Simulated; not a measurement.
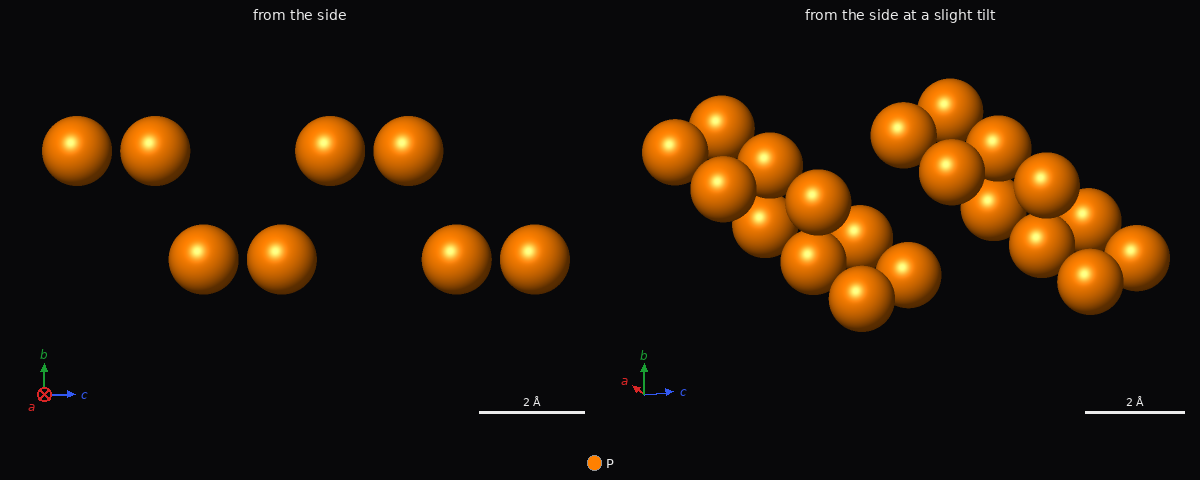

A spheres-only picture of a periodic sheet, seen from the side and from the side at a slight tilt. The surface normal points up in side views; the vacuum is left out. 2×2 cells are drawn in the plane, with atoms at the edges repeated.

The cell holds 4 P.

> How thick is it?

About 2.1 Å from the lowest to the highest atom.

> Go down through the slab and list the planes.

Two planes: P / P.

The initial geometry was a structure listed in the Materials Project. The cell was then strained or its atoms displaced on purpose. It was run through an electronic-structure code as a DFT input.

The run behind this (3 SCF iterations) took 17 s on one thread of Intel Xeon Platinum 8488C (Sapphire Rapids). Shared host; development build.
